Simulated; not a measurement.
# Atoms in Ba₂CoWO₆

Ba₂CoWO₆ in the cubic space group Fm3̄m, with a = 7.961 Å. Cell and atoms were relaxed with PBEsol with D3(BJ) dispersion.

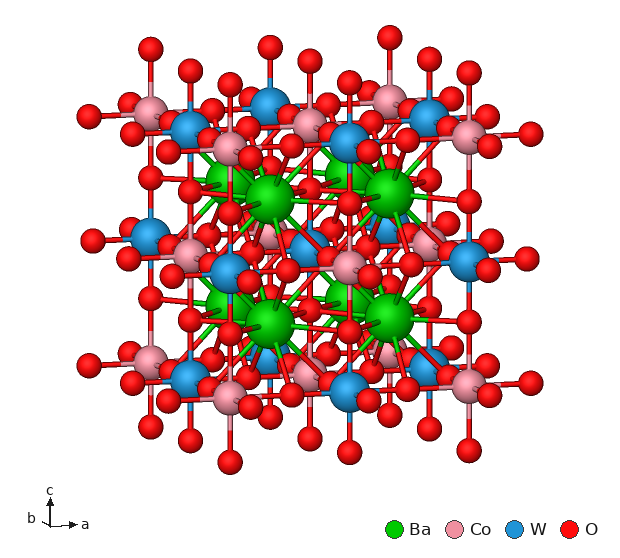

Atoms beyond the cell are drawn where they complete the neighbours of those inside.

## Questions

1. By how many O atoms is Ba surrounded, and in which shape?
2. By how many O atoms is Co surrounded, and in which shape?
3. How many O atoms surround each W, and how are they arranged?
4. And seen from O: to which atoms is it bound?

## Answers

1. Twelve O, at the corners of a cuboctahedron, 2.82 Å away.
2. Six O, at the corners of a regular octahedron, 2.05 Å away.
3. Six O, at the corners of a regular octahedron, 1.93 Å away.
4. To four Ba, one Co and one W.

Cost of the run (cell relaxation, PBEsol+D3(BJ), spin-polarised, Ba2CoWO6, 10 atoms, k-mesh 6×6×6, cutoff 420 eV): 22 s of wall time on 8 threads of Arm Neoverse V2, shared host.
